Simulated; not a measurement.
# MgO (Periclase, Fm-3m): energy less the reference against strain, fitted and tested on a withheld row

The database entry behind the starting cell differs from later determinations by our own check (about 0.1 % long), so it need not match the best structure at ambient conditions.

System: MgO (Periclase, Fm-3m), 1 O and 1 Mg in the cell. From the study “MgO (Periclase, Fm-3m) under biaxial strain in the (001) plane”.

Method: DFT PBEsol, scalar-relativistic, plane waves, PAW; PAW set soft_1. Settings shared by all rows: cutoff 420 eV. The PAW files were made for PBE; the program adapts parts of them to the functional of the run, but their partial waves stay those of PBE, an approximation that was not tested in this session. Only the zone centre was solved, so an instability at another wavevector cannot show here.

Stress is positive in compression; energies are extrapolated to zero smearing, and E0 is that at rest; the axis is the normal of the plane; the edges not held and the atoms are relaxed in each cell.

The table, with one value held back:

| strain (%) | energy less the reference (meV/atom) |
| --- | --- |
| -4 | 36.01 |
| -3 | 19.43 |
| -2 | 8.29 |
| -1 | 2.00 |
| 0 | 0.00 |
| 1 | 1.86 |
| 2 | ? |
| 3 | 15.31 |
| 4 | 26.16 |

Choose a law, fit it, and give the withheld energy less the reference (strain = 2 %).

**Law.** Counted from rest, the energy starts with the square of the strain, and a cubic term holds the first anharmonic part. In symbols, E = c2 x² + c3 x³, x in %, with energy less the reference in meV/atom.

**Fit.** Least squares on 7 rows gives c2 = 1.9392 and c3 = -0.076785.

| strain (%) | computed | fit | computed − fit |
| --- | --- | --- | --- |
| -4 | 36.01 | 35.941 | 0.069 |
| -3 | 19.43 | 19.526 | -0.096 |
| -2 | 8.29 | 8.371 | -0.081 |
| -1 | 2.00 | 2.016 | -0.016 |
| 1 | 1.86 | 1.862 | -0.002 |
| 3 | 15.31 | 15.380 | -0.070 |
| 4 | 26.16 | 26.113 | 0.047 |

The cubic term is negative, so stretching costs less than compression of the same size.

**Prediction.** At strain = 2 % the law predicts 7.143 meV/atom. The computed value is 7.10 meV/atom, 0.043 below the prediction. The row lies between fitted rows, so this is an interpolation. The miss is smaller than the rms residual of the fit, 0.063.

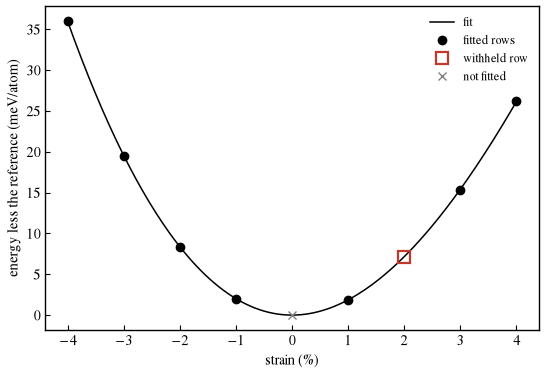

The rows, the fitted law and the withheld row.

Measured cost of this study's runs, whether or not they are used above (PBEsol, MgO, 2 atoms, cutoff 420 eV), all on 4 threads of Arm Neoverse V1, shared host:

| run | k-mesh | runs | wall time |
| --- | --- | --- | --- |
| cell relaxation | 10×10×10 | 1 | 1.4 s |
| cell relaxation | 12×12×12 | 9 | 0.98 to 4.9 s each |
| DFPT phonons | 12×12×12 | 9 | 4.6 to 21 s each |

[Hosts, paths, dates, database ids (printed as entryN), source tags and the programs' standing remarks are cut or masked in the printed files.]
